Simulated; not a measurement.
C$_{2}$HCl$_{2}$Ga: single-point calculation

The run: single-point calculation of C$_{2}$HCl$_{2}$Ga (GaCl2(CCH)), multiplicity 3. Method and program: UKS PBE0-D4/def2-TZVP.

The geometry comes from this level: r2SCAN-D4/def2-SVP.

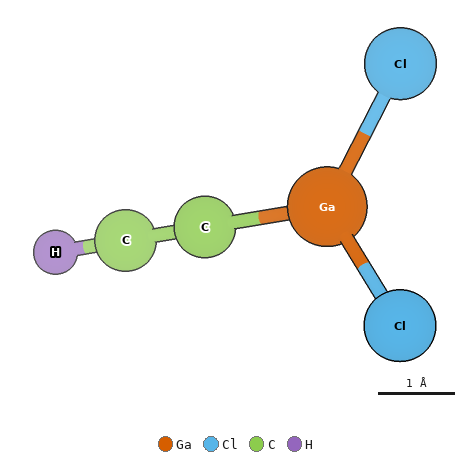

Fig. 1: The structure (ball-and-stick view, seen at a tilt). Sticks mark near contacts. Bond lengths as drawn: Cl–Ga 2.13 Å, C–C 1.22 Å, C–Ga 1.88 Å and C–H 1.08 Å.

Input:
```yaml
crystal:
  periodic: [false, false, false]
  atoms:
    - {symbol: Ga, position_ang: [0.575960, 0.999379, 0.003942]}
    - {symbol: Cl, position_ang: [2.703315, 1.062961, 0.041410]}
    - {symbol: Cl, position_ang: [-0.426612, 2.876732, -0.028890]}
    - {symbol: C, position_ang: [-0.366347, -0.629084, -0.000331]}
    - {symbol: C, position_ang: [-0.974397, -1.688495, -0.005967]}
    - {symbol: H, position_ang: [-1.511920, -2.621484, -0.010175]}
basis:
  gaussian: {orbitals: def2-TZVP}
magnetization: {spin_polarized: true, initial_magnetization: 2}
hamiltonian: {xc: pbe0, dispersion: d4}
scf: {omitted_lower_state_checks: [starts]}
output: {orbitals: {seedname: orbitals}}
```

Machine: 4 threads of Arm Neoverse V2, 23 GiB of memory available, shared host.

Launch command:
```bash
dft run in.yaml --threads 4 --pin off --events-out ev --progress --plain --max-ram 3916MiB
```

Log:
```
Functional definition: PBE0
  name "PBE0"
  cite "Adamo & Barone, J. Chem. Phys. 110, 6158 (1999) doi:10.1063/1.478522"
  cite "Perdew, Burke & Ernzerhof, Phys. Rev. Lett. 77, 3865 (1996) doi:10.1103/PhysRevLett.77.3865"
  parent pbe
  parameter a = 0.25
  parameter kappa = 0.804
  parameter beta = 0.06672455060314922
  exchange = (1 - a)*pbe_x(kappa = kappa, mu = beta*pi^2/3) + a*exact_x
  correlation = pbe_c(beta = beta)
these checks for a lower state are left out or cut short: starts
1353 factors; their error is unknown
mean field evaluation 1: about -79478.3202 eV, gradient 4.9e1 eV
mean field evaluation 2: about -79344.2781 eV, gradient 1.3e2 eV
mean field evaluation 4: about -79493.2091 eV, gradient 1.0e1 eV
mean field evaluation 8: about -79493.8897 eV, gradient 2.8e-1 eV
mean field evaluation 16: about -79494.1543 eV, gradient 2.3e-3 eV
mean field -79494.15429206 eV, -2921.3562871602 hartree, gradient 9.9e-6 eV, S^2 2.006857; 0 other end points of the search recorded, 0 dependent functions left out
reference -79494.15432291 eV, -2921.3562882938 hartree; 40, 38 occupied and 150, 152 virtual orbitals, 1353 factors
Total energy: -79494.31252670 eV, -2921.3621021759 hartree
Checks for a lower state left out: starts
```

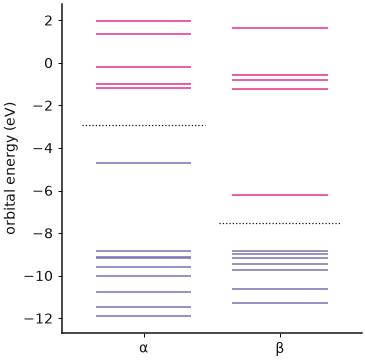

Fig. 2: Orbital energies near the frontier for α and β spins; the dotted line parts filled from empty levels, and levels within 0.02 eV of each other stand side by side. α: highest filled −4.69 eV, lowest empty −1.19 eV, 3.50 eV apart; β: highest filled −8.85 eV, lowest empty −6.19 eV, 2.66 eV apart.

Results in brief:

```tsv
quantity	value
outcome	converged
total energy	−79494.3125 eV
mean-field energy	−79494.1543 eV
dispersion energy	−0.1582 eV
⟨S²⟩	2.007
SCF solution under orbital rotations	stable
HOMO (either spin)	−4.69 eV
LUMO (either spin)	−6.19 eV
wall time	9 s (CPU time 35 s)
peak memory	1.2 GiB
```
